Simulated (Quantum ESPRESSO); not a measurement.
# Bands of KBr along high-symmetry lines

KBr in the cubic space group Fm3̄m; a = 6.600 Å. The plot shows bands taken from a PBE calculation by Quantum ESPRESSO (a plane-wave cutoff of 1034 eV). Dots are the computed points. Zero is the top of the valence band.

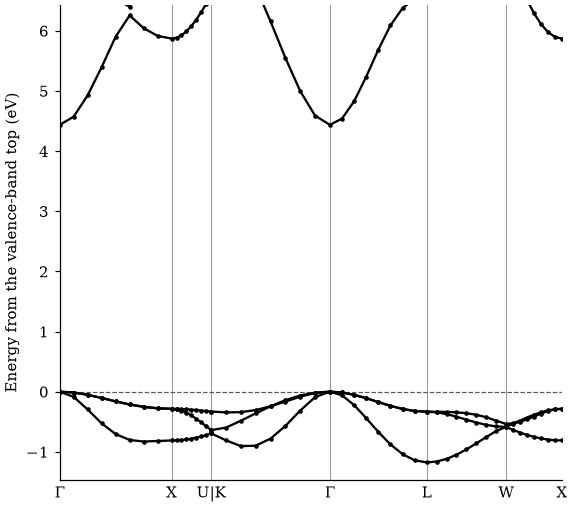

Both band edges lie at Γ on this path. The gap is 4.44 eV and direct on this path, to within 0.01 eV. The uppermost set of filled bands, three in number, spans 1.2 eV on these lines. Gaps from PBE tend to fall short of measured ones, often by a third or more. The run leaves out spin–orbit coupling, which splits some of these bands by up to a few tenths of an eV.

Wall times in the study that this comes from, which may hold more runs than are used here (Quantum ESPRESSO's pw.x, PBE, KBr, 2 atoms, cutoff 76 Ry), all on 4 MPI ranks of Arm Neoverse V1, shared host:

| run | k-mesh | wall time |
| --- | --- | --- |
| SCF | 6×6×6 | 9.9 s |
| bands at fixed density | – | 9.9 s |

Each time is that of one step. Some steps read the files of earlier runs, which need not all be listed here.

[This study's Quantum ESPRESSO runs used version 7.5.]
